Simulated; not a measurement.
# Angle-resolved view of trilayer T-ZrS2, part 3 of 3

Wanted: the bands by layer, the work function or ionisation potential, and valence spectra of trilayer T-ZrS2.

DFT, PBEsol, plane-wave PAW, default files, scalar-relativistic (the session's first sound run).

So far, gap on the k-mesh (eV): step 3 (relaxation) 0.876; step 4 (bands by layer) 0.848.

### 5. With spin–orbit coupling

This step: DFT, PBEsol, plane-wave PAW, default files, with spin-orbit coupling.

Spin–orbit coupling splits and shifts levels of heavy atoms, so the bands are solved again with spinors.

Input file input.yaml:

```yaml
crystal:
  lattice:
    - [3.6299990409, -3.0e-10, 0.0]
    - [-1.8149995202, 3.1436713853, 0.0]
    - [0.0, 0.0, 29.61564]
  atoms:
    - { symbol: S, position: [0.3333333333, 0.6666666667, 0.7354968347] }
    - { symbol: Zr, position: [0.0, 0.0, 0.6867792862] }
    - { symbol: S, position: [0.6666666667, 0.3333333333, 0.6380526416] }
    - { symbol: S, position: [0.3333333333, 0.6666666667, 0.5486367342] }
    - { symbol: Zr, position: [0.0, 0.0, 0.5] }
    - { symbol: S, position: [0.6666666667, 0.3333333333, 0.4513632658] }
    - { symbol: S, position: [0.3333333333, 0.6666666667, 0.3619473584] }
    - { symbol: Zr, position: [0.0, 0.0, 0.3132207138] }
    - { symbol: S, position: [0.6666666667, 0.3333333333, 0.2645031653] }
kpoints:
  mp_grid: { grid: [12, 12, 1] }
  band_path:
    path:
      - [0.3333333333333, 0.3333333333333, 0.0]
      - [0.0, 0.0, 0.0]
      - [0.5, 0.0, 0.0]
      - [0.3333333333333, 0.3333333333333, 0.0]
    npoints: 20
scf:
  occupations: { method: fermi_dirac, width: 0.02 }
  n_extra_bands: 24
hamiltonian:
  xc: pbesol
  pseudopotentials: { kind: paw_fr }
output:
  forces: true
  write_potential: true
  volumetric_format: []
  fatbands: true
magnetization:
  noncollinear: true
  spin_orbit: true
```

Command:

```sh
$ dft run input.yaml --threads 4 --pin off --max-ram 10240MiB --backend cpu --events-out ev --progress --plain --runs-dir out
```

Numbers of over 12 decimals in the logs are rounded to 6 here.

Log:

```text
[...]
non-collinear run that drives no moment, with spin-orbit: no starting moment large enough to seed its density (crystal.atoms[].spin), no starting occupations that ask for one, no magnetisation constraint and no magnetic field, so the semilocal B_xc is pinned to zero
Crystal: 9 atoms, lattice volume = 337.960 Å³
Basis set: ecut = 420 eV, 6507 PW (Γ), exchange–correlation on 50×50×400 points (8 copies of the dense FFT grid, shifted against one another)
Bands: 96, of which v1, the nominal top of the filled ones, is band 72 counted from 1 (71 counted from 0)
Symmetry: 12 space group operations + 12 with time reversal
[...]
k-points: 19 of 144
Projection manifold: j_resolved (fully-relativistic pseudo-atomic orbitals)
[...]
SCF iter   1: F=—  HF=-17714.179832 eV  |F-HF|=—  |Δ(HF+E_count)|=         —  Δρ=3.71e-2  dr2=7.10e0  dr2_m=0.00e0 (ungated)  ethr=3.10e-3  |M|=0.00e0 ∫|m|=0.00e0 μB  |m|>n=0.0e0 m-floor=0.0e0 τ_xc=0.0e0  β_m=0.30  ⟨swp⟩=7.2  Hψ=4890  notcnv=0  defer=18
[...]
spin=Noncollinear: Resta preconditioning applied to the charge; magnetization (m_x, m_y, m_z) channels mix plain (no charge-response kernel on spin).
SCF iter   2: F=—  HF=-17712.601649 eV  |F-HF|=—  |Δ(HF+E_count)|=    1.58e0  Δρ=2.23e-2  dr2=2.35e0  dr2_m=0.00e0 (ungated)  ethr=3.10e-3  |M|=0.00e0 ∫|m|=0.00e0 μB  |m|>n=0.0e0 m-floor=0.0e0 τ_xc=0.0e0  β_m=0.48  ⟨swp⟩=2.0  Hψ=1475  notcnv=0  defer=318
[...]
SCF iter  11: F=-17711.918682 eV  HF=-17711.918682 eV  |F-HF|=1.06e-8  |Δ(HF+E_count)|=   5.18e-8  Δρ=1.71e-6  dr2=2.21e-8  dr2_m=0.00e0 (ungated)  ethr=1.39e-10  |M|=0.00e0 ∫|m|=0.00e0 μB  |m|>n=0.0e0 m-floor=0.0e0 τ_xc=0.0e0  ⟨swp⟩=20.3  Hψ=8114  notcnv=0
SCF 1 converged in 11 iterations: F = -17711.918682 eV  dr2 = 2.21e-8
[...]
SCF converged after 11 iterations
Magnetization: |M| = 0.0000 μB,  M = (+0.0000, +0.0000, +0.0000) μB
Absolute magnetization: 0.0000 μB (∫|m|)
  site 0: m = (+0.0000, +0.0000, +0.0000) μB, |m| = 0.0000 μB  (R = 1.05 Å)
  site 1: m = (+0.0000, +0.0000, +0.0000) μB, |m| = 0.0000 μB  (R = 1.05 Å)
  site 2: m = (+0.0000, +0.0000, +0.0000) μB, |m| = 0.0000 μB  (R = 1.05 Å)
  site 3: m = (+0.0000, +0.0000, +0.0000) μB, |m| = 0.0000 μB  (R = 1.05 Å)
  site 4: m = (+0.0000, +0.0000, +0.0000) μB, |m| = 0.0000 μB  (R = 1.05 Å)
  site 5: m = (+0.0000, +0.0000, +0.0000) μB, |m| = 0.0000 μB  (R = 1.05 Å)
  site 6: m = (+0.0000, +0.0000, +0.0000) μB, |m| = 0.0000 μB  (R = 1.05 Å)
  site 7: m = (+0.0000, +0.0000, +0.0000) μB, |m| = 0.0000 μB  (R = 1.05 Å)
  site 8: m = (+0.0000, +0.0000, +0.0000) μB, |m| = 0.0000 μB  (R = 1.05 Å)
Free energy (F): -17711.918682 eV
[...]
Internal energy: -17711.918682 eV  (E = F + TS)
E sigma→0 (E₀):  -17711.918682 eV
Fermi energy:    2.191052 eV
[...]
--- Forces (eV/Å), atoms counted from 1 ---
  atom   1  S      0.00000000    -0.00000000     0.07751740
  atom   2  Zr    -0.00000000     0.00000000     0.08669863
  atom   3  S      0.00000000     0.00000000     0.01831246
  atom   4  S     -0.00000000    -0.00000000     0.01279029
  atom   5  Zr     0.00000000    -0.00000000     0.00000000
  atom   6  S      0.00000000     0.00000000    -0.01279029
  atom   7  S     -0.00000000    -0.00000000    -0.01831246
  atom   8  Zr     0.00000000    -0.00000000    -0.08669863
  atom   9  S      0.00000000     0.00000000    -0.07751740
  max |Σ_I F_I| component: 4.63e-17 eV/Å
--- Band table (eV; the first three rows and the last of 19) ---
  k-point 0: bands = [... 68 lower, 1.7182, 1.7182, 1.7450, 1.7450, 3.2211, 3.2211, 3.2237, 3.2237, ... 20 higher]
  k-point 1: bands = [... 68 lower, 1.4747, 1.4747, 1.7619, 1.7619, 3.2827, 3.2827, 3.3293, 3.3293, ... 20 higher]
  k-point 2: bands = [... 68 lower, 1.2624, 1.2624, 1.6636, 1.6636, 3.2184, 3.2184, 3.2636, 3.2636, ... 20 higher]
  k-point 18: bands = [... 68 lower, 0.0103, 0.0103, 0.3145, 0.3145, 3.9393, 3.9393, 4.0150, 4.0150, ... 20 higher]
```

Elapsed: 3.3 min, on 4 threads of Intel Xeon 6975P-C (Granite Rapids), shared host; peak memory 3.1 GiB.

Numbers from this step:

```
free energy                      : -17711.9187 eV
Fermi energy                     : 2.191 eV
gap on the k-mesh                : 0.8437 eV
gap on the path                  : 0.8431 eV
least direct gap on the path     : 1.476 eV
valence top on path              : 6.00e-4 eV
ionisation potential, upper face : 6.260 eV
ionisation potential, lower face : 6.260 eV
```

The electronic bands at the labelled points (eV, zero at the valence-band maximum; v1 is the highest filled band, c1 the lowest empty one):

```csv
point,v4,v3,v2,v1,c1,c2,c3,c4
K,-1.75,-1.75,-1.45,-1.45,2.18,2.18,2.25,2.25
Γ,-0.04,-0.04,-0.02,-0.02,1.46,1.46,1.46,1.46
M,-0.97,-0.97,-0.78,-0.78,0.84,0.84,0.93,0.93
K,-1.75,-1.75,-1.45,-1.45,2.18,2.18,2.25,2.25
```

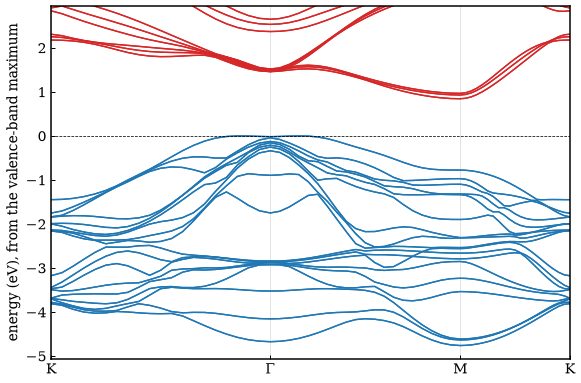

Electronic bands along the path; lines of filled and empty bands in two colours.

Side by side:

```csv
quantity,this run,base run,difference
"ionisation potential, upper face (eV)",6.2602,6.2653,-0.00510
upper vacuum level less the lowest empty level (Kohn–Sham affinity) (eV),5.4165,5.4173,-8.0e-4
gap on the k-mesh (eV),0.84370,0.84802,-0.00432
```

On this path the gap is indirect, 0.84 eV, with the valence top between K and Γ and the conduction bottom at M. The least direct gap is 1.48 eV.

### 6. Outcome

```json
{"ionisation potential": "6.27 eV", "electron affinity (Kohn–Sham)": "5.42 eV", "Zr 4d centre of the filled part above −10 eV, from the plotted curve, middle": "-2.78 eV"}
```

**Reading.** The valence top of trilayer T-ZrS2 lies 6.27 eV below the vacuum and the lowest empty level 5.42 eV without spin–orbit coupling (6.26 and 5.42 eV with it). The gap on the path is indirect, from a point between K and Γ to M; with spin–orbit coupling it is indirect, from a point between K and Γ to M, 0.84 eV. The scalar-relativistic gap is 0.12 eV wider than in the crystal as given, the usual direction, since the bands that disperse along the stacking narrow in few sheets; relaxation of the sheet may add to it. At 21.2 eV the valence spectrum has its highest listed peaks within 9.95 eV at 1.4 eV (S 3p) and 2.6 eV (S 3p). At 1486.7 eV the valence spectrum has its highest listed peaks within 13 eV at 2.6 eV (mixed, S 3p leading) and 11.6 eV (S 3s), and the deeper Zr 4p line at 26.9 eV is higher still (without the spin–orbit splitting that a measurement shows). The shell named is the one with most of the intensity, cross sections included, not always the one with most states there. The Zr 4d share drops to 1 % at 100 eV: its radial node makes the dipole matrix element pass through a Cooper minimum near there. With spin-orbit coupling on, the ionisation potential stays within 0.02 eV. The affinity uses the Kohn–Sham gap, which is too small, so the true affinity is lower and the true ionisation potential usually higher.

[Logs are printed without paths, hosts, clocks, repeated set-up lines and the standing remarks that a program may print on its own settings, such as how far it seeks lower states.]

[Hosts, paths, dates, database ids (printed as entryN), source tags and the programs' standing remarks are cut or masked in the printed files.]

[Maps of the electrostatic potential energy from the program leave out the sawtooth potential of an applied field or a dipole correction, so their vacuum need not be flat; work functions include it.]
